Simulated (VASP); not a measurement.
# ZnF2: NMR shieldings

What are the shielding tensors of ZnF2? The cell has space group Pbcn, a computed entry that need not be the common form of this compound. The start is a computed cell from the Materials Project.

Method: LDA; plane waves and PAW (Zn, F), in the first sound run; inputs show where later runs differ, in VASP 6.6.1.

**1. The starting structure**

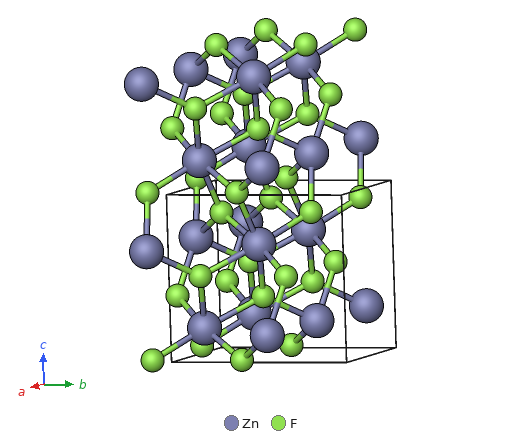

The cell as given, slightly off an axis (zinc blue, fluorine green). 2×1×2 cells are drawn. Some periodic images of atoms are drawn too.

**2. Ground state**

A ground-state run shows first whether the cell has a gap, which the response steps need; its size sets how fine their mesh has to be.

Contents of INCAR:

```
SYSTEM = ZnF2
PREC = Accurate
ENCUT = 520
EDIFF = 1E-07
NELM = 100
ISMEAR = 0
SIGMA = 0.01
LREAL = .FALSE.
ALGO = Normal
GGA = CA
NBANDS = 64
LORBIT = 11
LWAVE = .FALSE.
LCHARG = .FALSE.
KPAR = 4
```

Contents of POSCAR:

```
ZnF2
1.0
    4.6813470700      0.0000000000      0.0000000000
    0.0000000000      5.6562405300      0.0000000000
    0.0000000000      0.0000000000      5.1428861600
Zn F
4 8
Direct
    0.0000000000      0.1626279900      0.7500000000
    0.5000000000      0.3373720100      0.2500000000
    0.0000000000      0.8373720100      0.2500000000
    0.5000000000      0.6626279900      0.7500000000
    0.2685192500      0.3885296200      0.9194133200
    0.7685192500      0.1114703800      0.0805866800
    0.2314807500      0.1114703800      0.4194133200
    0.7314807500      0.3885296200      0.5805866800
    0.2685192500      0.6114703800      0.4194133200
    0.7685192500      0.8885296200      0.5805866800
    0.2314807500      0.8885296200      0.9194133200
    0.7314807500      0.6114703800      0.0805866800
```

Contents of KPOINTS:

```
Automatic mesh
0
Gamma
4 4 4
0 0 0
```

Potentials, in the order of the species: Zn and F (PBE family, release 64).

Launch:

```console
> mpirun -np 4 vasp_std
```

The log of the run:

```text
[banner, memory and clock lines left out]
running    4 mpi-ranks, on    1 nodes
 distrk:  each k-point on    1 cores,    4 groups
 distr:  one band on    1 cores,    1 groups

 POSCAR found type information on POSCAR ZnF
 POSCAR found :  2 types and      12 ions
|                                                                             |
|               ----> ADVICE to this user running VASP <----                  |
|                                                                             |
|     You enforced a specific xc type in the INCAR file but a different       |
|     [... a line on the potential file left out ...]
|     I HOPE YOU KNOW WHAT YOU ARE DOING!                                     |
|                                                                             |

 LDA part: xc-table for (Slater(with rela. corr.)+CA(PZ))
 , standard interpolation
 POSCAR, INCAR and KPOINTS ok, starting setup
 FFT: planning ... GRIDC
 FFT: planning ... GRID_SOFT
 FFT: planning ... GRID
 WAVECAR not read
 entering main loop
       N       E                     dE             d eps       ncg     rms          rms(c)
DAV:   1     0.146015517782E+04    0.14602E+04   -0.50389E+04  3480   0.224E+03
DAV:   2     0.183510335331E+03   -0.12766E+04   -0.12021E+04  3640   0.617E+02
DAV:   3    -0.464364158422E+02   -0.22995E+03   -0.22633E+03  3712   0.243E+02
DAV:   4    -0.585015466077E+02   -0.12065E+02   -0.11993E+02  4104   0.616E+01
DAV:   5    -0.586228451394E+02   -0.12130E+00   -0.12122E+00  3888   0.653E+00    0.180E+01
DAV:   6    -0.541975870418E+02    0.44253E+01   -0.10480E+01  5504   0.471E+01    0.117E+01
DAV:   7    -0.544089335531E+02   -0.21135E+00   -0.45722E+00  3776   0.102E+01    0.749E+00
DAV:   8    -0.545139568501E+02   -0.10502E+00   -0.23062E+00  5608   0.260E+01    0.368E+00
DAV:   9    -0.542745820714E+02    0.23937E+00   -0.67184E-01  5904   0.198E+01    0.691E-01
DAV:  10    -0.542868235557E+02   -0.12241E-01   -0.25621E-01  5032   0.454E+00    0.331E-01
DAV:  11    -0.542864581236E+02    0.36543E-03   -0.19257E-02  4472   0.135E+00    0.164E-01
DAV:  12    -0.542865131286E+02   -0.55005E-04   -0.43425E-03  3752   0.452E-01    0.768E-02
DAV:  13    -0.542864015648E+02    0.11156E-03   -0.38087E-04  4040   0.419E-01    0.218E-02
DAV:  14    -0.542863891659E+02    0.12399E-04   -0.13943E-04  4872   0.285E-01    0.126E-02
DAV:  15    -0.542863902471E+02   -0.10811E-05   -0.43544E-05  4936   0.863E-02    0.956E-03
DAV:  16    -0.542863901238E+02    0.12325E-06   -0.28519E-06  3824   0.968E-03    0.740E-03
DAV:  17    -0.542863901655E+02   -0.41693E-07   -0.10894E-07  2248   0.218E-03
   1 F= -.54286390E+02 E0= -.54286390E+02  d E =-.268395E-19
```

Elapsed: 28 s, on 4 MPI ranks of Intel Xeon 6975P-C (Granite Rapids), shared host; peak memory 1.2 GiB; 1.8 min of CPU time.

The logs omit lines about the potential files and the build; timing stands in the text.

OUTCAR, selected parts (step 2):

```text
ion  position               nearest neighbor table
   1  0.000  0.163  0.750-   5 1.99   8 1.99   7 2.04   6 2.04  10 2.08  11 2.08
   2  0.500  0.337  0.250-   6 1.99   7 1.99   5 2.04   8 2.04   9 2.08  12 2.08
   3  0.000  0.837  0.250-   9 1.99  12 1.99  11 2.04  10 2.04   6 2.08   7 2.08
   4  0.500  0.663  0.750-  10 1.99  11 1.99   9 2.04  12 2.04   5 2.08   8 2.08
   5  0.269  0.389  0.919-   1 1.99   2 2.04   4 2.08
   6  0.769  0.111  0.081-   2 1.99   1 2.04   3 2.08
   7  0.231  0.111  0.419-   2 1.99   1 2.04   3 2.08
   8  0.731  0.389  0.581-   1 1.99   2 2.04   4 2.08
   9  0.269  0.611  0.419-   3 1.99   4 2.04   2 2.08
  10  0.769  0.889  0.581-   4 1.99   3 2.04   1 2.08
  11  0.231  0.889  0.919-   4 1.99   3 2.04   1 2.08
  12  0.731  0.611  0.081-   3 1.99   4 2.04   2 2.08

  LATTYP: Found a simple orthorhombic cell.
 ALAT       =     4.6813470700
 B/A-ratio  =     1.0985910857
 C/A-ratio  =     1.2082506265

 Subroutine GETGRP returns: Found  8 space group operations
 (whereof  2 operations were pure point group operations)

The static configuration has the point symmetry S_2 .
 The point group associated with its full space group is D_2h.

 Found     27 irreducible k-points:

   k-points           NKPTS =     27   k-points in BZ     NKDIM =     27   number of bands    NBANDS=     64

   dimension x,y,z NGX =    36 NGY =   42 NGZ =   40
   dimension x,y,z NGXF=    72 NGYF=   84 NGZF=   80

   ENCUT  =  520.0 eV  38.22 Ry    6.18 a.u.   8.70 10.52  9.56*2*pi/ulx,y,z

   NELECT =     104.0000    total number of electrons

 k-points in reciprocal lattice and weights: Automatic mesh
   0.00000000  0.00000000  0.00000000       0.016
   0.25000000  0.00000000  0.00000000       0.031
   0.50000000  0.00000000  0.00000000       0.016
   0.00000000  0.25000000  0.00000000       0.031
   0.25000000  0.25000000  0.00000000       0.062
   0.50000000  0.25000000  0.00000000       0.031
   0.00000000  0.50000000  0.00000000       0.016
   0.25000000  0.50000000  0.00000000       0.031
   0.50000000  0.50000000  0.00000000       0.016
[...]
0.25000000  0.50000000  0.50000000       0.031
   0.50000000  0.50000000  0.50000000       0.016

 average (electrostatic) potential at core
       1 -36.4504       2 -36.4504       3 -36.4504       4 -36.4504       5 -78.4356
       6 -78.4356       7 -78.4356       8 -78.4356       9 -78.4356      10 -78.4356
      11 -78.4356      12 -78.4356

 E-fermi :  -1.5426

 k-point     1 :       0.0000    0.0000    0.0000
  band No.  band energies     occupation
    ...
     48      -2.4723      2.00000
     49      -2.0498      2.00000
     50      -1.7576      2.00000
     51      -1.6425      2.00000
     52      -1.6023      2.00000
     53       1.8273      0.00000
     54       6.6982      0.00000
     55       7.1935      0.00000
     56       7.6485      0.00000
     57       7.9907      0.00000
    ...

 k-point     2 :       0.2500    0.0000    0.0000
  band No.  band energies     occupation
    ...
     48      -2.3990      2.00000
     49      -2.2216      2.00000
     50      -1.7742      2.00000
     51      -1.6538      2.00000
     52      -1.6359      2.00000
     53       2.6946      0.00000
     54       6.3118      0.00000
     55       6.4624      0.00000
     56       6.9678      0.00000
     57       8.3956      0.00000
    ...

 k-point     3 :       0.5000    0.0000    0.0000
  band No.  band energies     occupation
    ...
     48      -2.4788      2.00000
     49      -1.9647      2.00000
     50      -1.9647      2.00000
     51      -1.7467      2.00000
     52      -1.7467      2.00000
     53       4.4569      0.00000
     54       4.4569      0.00000
     55       6.5242      0.00000
     56       6.5242      0.00000
     57       9.1093      0.00000
    ...

  Total       -4.1420503     -4.0000269     -4.2252861      0.0000000      0.0000000      0.0000000
  in kB      -48.7326840    -47.0617280    -49.7119827      0.0000000      0.0000000      0.0000000
  external PRESSURE =     -48.5021316 kB  Pullay stress =       0.0000000 kB

  energy-cutoff  :      520.00
  volume of cell :      136.18
      direct lattice vectors                 reciprocal lattice vectors
     4.681347070  0.000000000  0.000000000     0.213613728  0.000000000  0.000000000
     0.000000000  5.656240530  0.000000000     0.000000000  0.176795876  0.000000000
     0.000000000  0.000000000  5.142886160     0.000000000  0.000000000  0.194443347

 POSITION                                       TOTAL-FORCE (eV/Angst)
 -----------------------------------------------------------------------------------
      0.00000      0.91986      3.85716        -0.000000     -0.028183      0.000000
      2.34067      1.90826      1.28572        -0.000000      0.028183      0.000000
      0.00000      4.73638      1.28572        -0.000000      0.028183     -0.000000
      2.34067      3.74798      3.85716        -0.000000     -0.028183     -0.000000
      1.25703      2.19762      4.72844         0.061721     -0.017959      0.008384
      3.59771      0.63050      0.41445         0.061721      0.017959     -0.008384
      1.08364      0.63050      2.15699        -0.061721      0.017959      0.008384
      3.42432      2.19762      2.98589        -0.061721     -0.017959     -0.008384
      1.25703      3.45862      2.15699         0.061721      0.017959      0.008384
      3.59771      5.02574      2.98589         0.061721     -0.017959     -0.008384
      1.08364      5.02574      4.72844        -0.061721     -0.017959      0.008384
      3.42432      3.45862      0.41445        -0.061721      0.017959     -0.008384
 -----------------------------------------------------------------------------------
    total drift:                               -0.000000      0.000000     -0.000000

  FREE ENERGIE OF THE ION-ELECTRON SYSTEM (eV)
  ---------------------------------------------------
  free  energy   TOTEN  =       -54.2863901655 eV

  energy  without entropy=      -54.2863901655  energy(sigma->0) =      -54.28639017

 total charge
# of ion       s       p       d       tot
------------------------------------------
    1        0.348   0.373   9.952  10.673
    2        0.348   0.373   9.952  10.673
    3        0.348   0.373   9.952  10.673
    4        0.348   0.373   9.952  10.673
    5        1.726   4.334   0.000   6.059
    6        1.726   4.334   0.000   6.059
    7        1.726   4.334   0.000   6.059
    8        1.726   4.334   0.000   6.059
    9        1.726   4.334   0.000   6.059
   10        1.726   4.334   0.000   6.059
   11        1.726   4.334   0.000   6.059
   12        1.726   4.334   0.000   6.059
--------------------------------------------------
tot         15.199  36.159  39.809  91.167

[... 3 further parts left out ...]
```

The gap is read on the k-mesh alone, so it is an upper bound where the band edges lie off the mesh. The PAW data sets were made with PBE, though LDA sets exist; this is a small mismatch.

A gap read on the k-mesh alone can miss the band edges.

Numbers from this step:

```
free energy (TOTEN)            : -54.2864 eV
Fermi energy                   : -1.543 eV
pressure                       : -4.850 GPa
gap on the k-mesh              : 3.430 eV
least direct gap on the k-mesh : 3.430 eV
```

The cell has a gap of 3.43 eV on this mesh and a pressure of -4.9 GPa, which holds the misfit of the given cell and coordinates with this functional, and any error of cutoff, mesh and data sets. Forces of up to 0.065 eV/Å remain in these settings, with PBE data sets under LDA.

(Continued in part 2 of 3.)

[Lines on the potential files, build, host, timing and source positions are cut from VASP's logs without a mark.]

[Logs are printed without paths, hosts, clocks, repeated set-up lines and the standing remarks that a program may print on its own settings, such as how far it seeks lower states.]

[Hosts, paths, dates, database ids (printed as entryN), source tags and the programs' standing remarks are cut or masked in the printed files.]
